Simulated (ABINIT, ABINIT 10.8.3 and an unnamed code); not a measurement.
## HCl (Imm2): one GW calculation in two programs

At matched settings, how closely do two programs agree for HCl (Imm2)?

Method: LDA and many-body steps on it, plane waves, in ABINIT 10.8.3 and the unnamed code.

### Step 1. Set-up

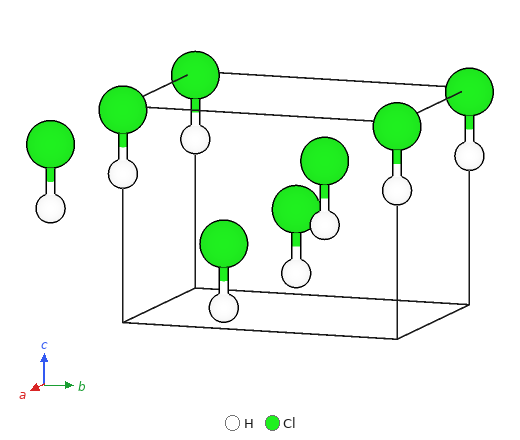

The cell as given, slightly off an axis (hydrogen white, chlorine green). 2×1×1 cells are drawn. This picture shows the conventional cell, with its axes. Some periodic images of atoms are drawn too.

The cell and positions are those that the Materials Project relaxed with its own functionals (PBE, PBE+U or r2SCAN), kept fixed.

### Step 2. Empty states on the mesh, 4×4×4 mesh, 170 bands

This step: ABINIT 10.8.3; DFT, LDA, plane waves, norm-conserving pseudopotentials.

The sums over transitions need many empty states on a uniform mesh; this step solves for them.

run.abi reads:

```
acell 3*1.0 Angstrom
rprim 
  -2.125369000000 2.874181000000 2.171904000000
  2.125369000000 -2.874181000000 2.171904000000
  2.125369000000 2.874181000000 -2.171904000000
ntypat 2
znucl 1 17
natom 2
typat 1 2
xred 
  0.686524000000 0.686524000000 0.000000000000
  0.981476000000 0.981476000000 0.000000000000
pp_dirpath "pseudos"
pseudos "H.upf, Cl.upf"
ecut 31
ngkpt 4 4 4
nshiftk 1
shiftk 0 0 0
kptopt 1
chksymbreak 0
irdden 1
istwfk *1
nband 170
prtvol 0
optdriver 6
gwr_task "HDIAGO"
paral_kgb 0
occopt 1
indata_prefix "in"
outdata_prefix "out"
tmpdata_prefix "tmp"
```

Launch:

```
$ OMP_NUM_THREADS=1 mpirun -n 4 abinit run.abi > log
```

The program printed:

```text
.Version 10.8.3 of ABINIT. v10.8.2 released Aug 2026.

 Symmetries : space group Im m 2 (# 44); Bravais oI (body-center ortho.)
[... echo of the input left out ...]
== DATASET  1 ==================================================================
-   mpi_nproc: 4, omp_nthreads: 1 (-1 if OMP is not activated)

--- !DatasetInfo
iteration_state: {dtset: 1, }
dimensions: {natom: 2, nkpt: 18, mband: 170, nsppol: 1, nspinor: 1, nspden: 1, mpw: 2970, }
cutoff_energies: {ecut:  31.0, pawecutdg:  -1.0, }
[...]
Direct band gap semiconductor
 Fundamental gap:     4.804 (eV)
   VBM:    -4.116 (eV) at k: [ 0.0000E+00,  0.0000E+00,  0.0000E+00]
   CBM:     0.687 (eV) at k: [ 0.0000E+00,  0.0000E+00,  0.0000E+00]
 Direct gap:         4.804 (eV) at k: [ 0.0000E+00,  0.0000E+00,  0.0000E+00]

== END DATASET(S) ==============================================================
================================================================================

 -outvars: echo values of variables after computation  --------
           etotal      0.0000000000E+00
            nband         170
             nkpt          18
          spgroup          44
 [... the other variables as echoed above ...]

 Calculation completed.
```

The job ended after 72 s (4 MPI ranks of Intel Xeon Platinum 8488C (Sapphire Rapids), shared host; peak memory 2.2 GiB; 4.8 min of CPU time).

Numbers from this step:

```yaml
gap: 4.804 eV
k_of_the_valence_top: 0, 0, 0
k_of_the_conduction_bottom: 0, 0, 0
least_direct_gap: 4.804 eV
k_points_computed: 18
lowest_point_of_the_top_converged_band_above_the_valence_top: 115.3017 eV
```

On this mesh the gap is 4.804 eV.

The density comes from a self-consistent run that is not shown.

### Step 3. Screening, 4×4×4 mesh, 68 bands, screening to 141.5 eV

The RPA dielectric matrix is built and inverted for each q.

This step: RPA screening on LDA, plane waves, norm-conserving pseudopotentials.

Edit run.abi of step 2 so:

```diff
@@ -20,10 +20,11 @@
 chksymbreak 0
-irdden 1
 istwfk *1
-nband 170
-prtvol 0
-optdriver 6
-gwr_task "HDIAGO"
-paral_kgb 0
 occopt 1
+irdwfk 1
+optdriver 3
+nband 68
+ecuteps 5.2
+inclvkb 2
+awtr 1
+symchi 1
 indata_prefix "in"
```

The program printed:

```text
.Version 10.8.3 of ABINIT. v10.8.2 released Aug 2026.

 Symmetries : space group Im m 2 (# 44); Bravais oI (body-center ortho.)
[... echo of the input left out ...]
== DATASET  1 ==================================================================
-   mpi_nproc: 4, omp_nthreads: 1 (-1 if OMP is not activated)

--- !DatasetInfo
iteration_state: {dtset: 1, }
dimensions: {natom: 2, nkpt: 18, mband: 68, nsppol: 1, nspinor: 1, nspden: 1, mpw: 2970, }
cutoff_energies: {ecut:  31.0, pawecutdg:  -1.0, }
electrons: {nelect:   8.00000000E+00, charge:   0.00000000E+00, occopt:   1.00000000E+00, tsmear:   1.00000000E-02, }

 SCREENING: Calculation of the susceptibility and dielectric matrices

 Based on a program developped by R.W. Godby, V. Olevano, G. Onida, and L. Reining.
 Incorporated in ABINIT by V. Olevano, G.-M. Rignanese, and M. Torrent.
.Using double precision arithmetic ; gwpc =  8

[... cell and pseudopotentials left out ...]
--------------------------------------------------------------------------------

 ==== K-mesh for the wavefunctions ====
 Number of points in the irreducible wedge :    18
[... list of points left out ...]
 Together with  4 symmetry operations and time-reversal symmetry
 yields    64 points in the full Brillouin Zone.

 ==== Q-mesh for the screening function ====
 Number of points in the irreducible wedge :    18
[... list of points left out ...]
 Together with  4 symmetry operations and time-reversal symmetry
 yields    64 points in the full Brillouin Zone.

 setmesh: FFT mesh size selected  =    24x   24x   24
          total number of points  =        13824

 vcoul_init : cutoff-mode = AUXILIARY_FUNCTION
 q-points for optical limit:   1
     1)      0.000010    0.000020    0.000030

- screening: taking advantage of time-reversal symmetry
- Maximum band index for partially occupied states nbvw = 4
- Remaining bands to be divided among processors   nbcw = 64
- Number of bands treated by each node ~16

 Number of electrons calculated from density =    8.0000; Expected =    8.0000
 average of density, n =  0.022338
 r_s =    2.2027
 omega_plasma =   14.4171 [eV]

 calculating chi0 at frequencies [eV] :
  1    0.000000E+00    0.000000E+00
  2    0.000000E+00    1.441709E+01

--------------------------------------------------------------------------------
  q-point number  1        q = ( 0.000000, 0.000000, 0.000000) [r.l.u.]
--------------------------------------------------------------------------------
[... chi0 elements left out ...]
 For q-point:  0.000010 0.000020 0.000030
  dielectric constant =   1.7845
  dielectric constant without local fields =   2.1166

  Average fulfillment of the sum rule on Im[epsilon] for q-point    1 :     70.81  [%]
[... wings left out ...]
  q-point number  2        q = ( 0.250000, 0.000000, 0.000000) [r.l.u.]
--------------------------------------------------------------------------------
[... chi0 elements left out ...]
  Average fulfillment of the sum rule on Im[epsilon] for q-point    2 :     80.65  [%]

 [... 16 further q-points ...]
```

Run time: 16 s. Hardware: 4 MPI ranks; peak memory 0.68 GiB; 64 s of CPU time.

This step gave:

```
ε∞ with local fields, on this mesh, along the program's q direction : 1.784
the same without local fields                                       : 2.117
plasma frequency                                                    : 14.42 eV
plane waves in the screening matrix                                 : 189
```

Local fields lower ε∞ by 16 %. On a Γ-centred mesh this coarse the value itself is usually too large, while a short band sum pulls it down.

### Step 4. ABINIT, norm-conserving, Godby-Needs plasmon pole

The self-energy is evaluated for the states that the input lists, and the levels follow from it, in one-shot runs by the linearised quasiparticle equation.

This step: G0W0 on LDA, plane waves, norm-conserving pseudopotentials.

Edit run.abi of step 3 so:

```diff
@@ -23,8 +23,15 @@
 irdwfk 1
-optdriver 3
+optdriver 4
 nband 68
+gwcalctyp 0
+ecutsigx 31
+symsigma 1
+nkptgw 1
+kptgw 
+  0.0000000000 0.0000000000 0.0000000000
+bdgw 
+  3 6
 ecuteps 5.2
-inclvkb 2
-awtr 1
-symchi 1
+irdscr 1
+ppmodel 1
 indata_prefix "in"
```

The program printed:

```text
.Version 10.8.3 of ABINIT. v10.8.2 released Aug 2026.

 Symmetries : space group Im m 2 (# 44); Bravais oI (body-center ortho.)
[... echo of the input left out ...]
== DATASET  1 ==================================================================
-   mpi_nproc: 4, omp_nthreads: 1 (-1 if OMP is not activated)

--- !DatasetInfo
iteration_state: {dtset: 1, }
dimensions: {natom: 2, nkpt: 18, mband: 68, nsppol: 1, nspinor: 1, nspden: 1, mpw: 2970, }
cutoff_energies: {ecut:  31.0, pawecutdg:  -1.0, }
electrons: {nelect:   8.00000000E+00, charge:   0.00000000E+00, occopt:   1.00000000E+00, tsmear:   1.00000000E-02, }

 SIGMA: Calculation of the GW corrections

 Based on a program developped by R.W. Godby, V. Olevano, G. Onida, and L. Reining.
 Incorporated in ABINIT by V. Olevano, G.-M. Rignanese, and M. Torrent.
.Using double precision arithmetic ; gwpc =  8

[... cell and pseudopotentials left out ...]
--------------------------------------------------------------------------------

 ==== K-mesh for the wavefunctions ====
 Number of points in the irreducible wedge :    18
[... list of points left out ...]
 Together with  4 symmetry operations and time-reversal symmetry
 yields    64 points in the full Brillouin Zone.

 ==== Q-mesh for screening function ====
 Number of points in the irreducible wedge :    18
[... list of points left out ...]
 Together with  4 symmetry operations and time-reversal symmetry
 yields    64 points in the full Brillouin Zone.

 vcoul_init : cutoff-mode = AUXILIARY_FUNCTION
 q-points for optical limit:   1
     1)      0.000010    0.000020    0.000030
 setmesh: FFT mesh size selected  =    45x   45x   45
          total number of points  =        91125

 Number of electrons calculated from density =    8.0000; Expected =    8.0000
 average of density, n =  0.022338
 r_s =    2.2027
 omega_plasma =   14.4171 [eV]

 === KS Band Gaps ===
  >>>> For spin  1
   Minimum direct gap =   4.8039 [eV], located at k-point      :   0.0000  0.0000  0.0000
   Fundamental gap    =   4.8039 [eV], Top of valence bands at :   0.0000  0.0000  0.0000
                                       Bottom of conduction at :   0.0000  0.0000  0.0000
 SIGMA fundamental parameters:
 PLASMON POLE MODEL  1
 number of plane-waves for SigmaX                 2929
 number of plane-waves for SigmaC and W            189
 number of plane-waves for wavefunctions          2929
 number of bands                                    68
 number of independent spin polarizations            1
 number of spinorial components                      1
 number of k-points in IBZ                          18
 number of q-points in IBZ                          18
 number of symmetry operations                       4
 number of k-points in BZ                           64
 number of q-points in BZ                           64
 number of frequencies for dSigma/dE                 9
 frequency step for dSigma/dE [eV]                0.25
 number of omega for Sigma on real axis              0
 max omega for Sigma on real axis  [eV]           0.00
 zcut for avoiding poles [eV]                     0.10

 EPSILON^-1 parameters (SCR file):
 dimension of the eps^-1 matrix on file            189
 dimension of the eps^-1 matrix used               189
 number of plane-waves for wavefunctions          2929
 number of bands                                    68
 number of q-points in IBZ                          18
 number of frequencies                               2
 number of real frequencies                          1
 number of imag frequencies                          1

 matrix elements of self-energy operator (all in [eV])

 Perturbative Calculation

--- !SelfEnergy_ee
iteration_state: {dtset: 1, }
kpoint     : [   0.000,    0.000,    0.000, ]
spin       : 1
KS_gap     :    4.804
QP_gap     :    9.116
Delta_QP_KS:    4.312
data: !SigmaeeData |
     Band     E0 <VxcDFT>   SigX SigC(E0)      Z dSigC/dE  Sig(E)    E-E0       E
        3  -4.126 -14.190 -19.043   1.698   0.823  -0.216 -16.785  -2.595  -6.721
        4  -4.116 -14.184 -19.052   1.695   0.823  -0.216 -16.794  -2.610  -6.727
        5   0.687  -7.481  -3.244  -2.297   0.878  -0.139  -5.778   1.702   2.390
        6   4.450  -9.304  -4.337  -2.402   0.864  -0.157  -7.087   2.217   6.667

== END DATASET(S) ==============================================================
================================================================================

 -outvars: echo values of variables after computation  --------
           etotal      0.0000000000E+00
            nband          68
             nkpt          18
          spgroup          44
 [... the other variables as echoed above ...]

 Calculation completed.
```

Run time: 3.9 s. Hardware: 4 MPI ranks; peak memory 0.67 GiB; 15 s of CPU time.

This step gave:

```
G0W0 gap on the points computed              : 9.111 eV
starting gap on the mesh                     : 4.804 eV
k of the valence top                         : 0, 0, 0
k of the conduction bottom                   : 0, 0, 0
Z at the valence top                         : 0.823
Z at the conduction bottom                   : 0.878
least direct G0W0 gap on the computed points : 9.111 eV
```

The gap on the mesh goes from 4.80 eV to 9.11 eV, a correction of +4.31 eV.

### Step 5. Screening, 4×4×4 mesh, 68 bands, screening to 141.5 eV

This step: RPA screening on LDA, plane waves, norm-conserving pseudopotentials.

Edit run.abi of step 4 so:

```diff
@@ -23,15 +23,14 @@
 irdwfk 1
-optdriver 4
+optdriver 3
 nband 68
-gwcalctyp 0
-ecutsigx 31
-symsigma 1
-nkptgw 1
-kptgw 
-  0.0000000000 0.0000000000 0.0000000000
-bdgw 
-  3 6
 ecuteps 5.2
-irdscr 1
-ppmodel 1
+inclvkb 2
+awtr 1
+symchi 1
+gwcalctyp 2
+nfreqre 16
+freqremax 40 eV
+nfreqim 8
+spmeth 1
+nomegasf 120
 indata_prefix "in"
```

The program printed:

```text
.Version 10.8.3 of ABINIT. v10.8.2 released Aug 2026.

 Symmetries : space group Im m 2 (# 44); Bravais oI (body-center ortho.)
[... echo of the input left out ...]
== DATASET  1 ==================================================================
-   mpi_nproc: 4, omp_nthreads: 1 (-1 if OMP is not activated)

--- !DatasetInfo
iteration_state: {dtset: 1, }
dimensions: {natom: 2, nkpt: 18, mband: 68, nsppol: 1, nspinor: 1, nspden: 1, mpw: 2970, }
cutoff_energies: {ecut:  31.0, pawecutdg:  -1.0, }
electrons: {nelect:   8.00000000E+00, charge:   0.00000000E+00, occopt:   1.00000000E+00, tsmear:   1.00000000E-02, }

 SCREENING: Calculation of the susceptibility and dielectric matrices

 Based on a program developped by R.W. Godby, V. Olevano, G. Onida, and L. Reining.
 Incorporated in ABINIT by V. Olevano, G.-M. Rignanese, and M. Torrent.
.Using double precision arithmetic ; gwpc =  8

[... cell and pseudopotentials left out ...]
--------------------------------------------------------------------------------

 ==== K-mesh for the wavefunctions ====
 Number of points in the irreducible wedge :    18
[... list of points left out ...]
 Together with  4 symmetry operations and time-reversal symmetry
 yields    64 points in the full Brillouin Zone.

 ==== Q-mesh for the screening function ====
 Number of points in the irreducible wedge :    18
[... list of points left out ...]
 Together with  4 symmetry operations and time-reversal symmetry
 yields    64 points in the full Brillouin Zone.

 setmesh: FFT mesh size selected  =    24x   24x   24
          total number of points  =        13824

 vcoul_init : cutoff-mode = AUXILIARY_FUNCTION
 q-points for optical limit:   1
     1)      0.000010    0.000020    0.000030

- screening: taking advantage of time-reversal symmetry
- Maximum band index for partially occupied states nbvw = 4
- Remaining bands to be divided among processors   nbcw = 64
- Number of bands treated by each node ~16

 Number of electrons calculated from density =    8.0000; Expected =    8.0000
 average of density, n =  0.022338
 r_s =    2.2027
 omega_plasma =   14.4171 [eV]

 calculating chi0 at frequencies [eV] :
  1    0.000000E+00    0.000000E+00
  2    2.666667E+00    0.000000E+00
  3    5.333333E+00    0.000000E+00
[...]
23    0.000000E+00    3.671783E+01
 24    0.000000E+00    5.169911E+01

--------------------------------------------------------------------------------
  q-point number  1        q = ( 0.000000, 0.000000, 0.000000) [r.l.u.]
--------------------------------------------------------------------------------
[... chi0 elements left out ...]
  [... further frequencies ...]

 No. of calculated frequencies >  15, stop printing
 For q-point:  0.000010 0.000020 0.000030
  dielectric constant =   1.7872
  dielectric constant without local fields =   2.1197

  Average fulfillment of the sum rule on Im[epsilon] for q-point    1 :     70.82  [%]
[... wings left out ...]
  q-point number  2        q = ( 0.250000, 0.000000, 0.000000) [r.l.u.]
--------------------------------------------------------------------------------
[... chi0 elements left out ...]
  [... further frequencies ...]

 No. of calculated frequencies >  15, stop printing
  Average fulfillment of the sum rule on Im[epsilon] for q-point    2 :     80.65  [%]

 [... 16 further q-points ...]
```

Wall time 29 s (4 MPI ranks); peak memory 0.82 GiB; 1.9 min of CPU time.

This step gave:

* ε∞ with local fields, on this mesh, along the program's q direction: 1.787
* the same without local fields: 2.120
* plasma frequency: 14.42 eV
* plane waves in the screening matrix: 189

(Part 1 of 2 ends here.)

[Paths, hosts, dates, memory and timing lines, banners, echoed tables and standing remarks are left out of the program output.]

[Logs are printed without paths, hosts, clocks, repeated set-up lines and the standing remarks that a program may print on its own settings, such as how far it seeks lower states.]

[Runs of the session that timed out or met a known fault of the program may be left out.]

[Hosts, paths, dates, database ids (printed as entryN), source tags and the programs' standing remarks are cut or masked in the printed files.]

[G0W0 gaps are taken among the corrected bands and points alone; a level outside them can change the order at an edge.]

[Where the unnamed code stands beside ABINIT at settings called matched, ABINIT's density can come from a denser mesh and the files from another edition; pairs whose starting gaps differed by over 0.03 eV were left out, so agreement reads better than it is.]
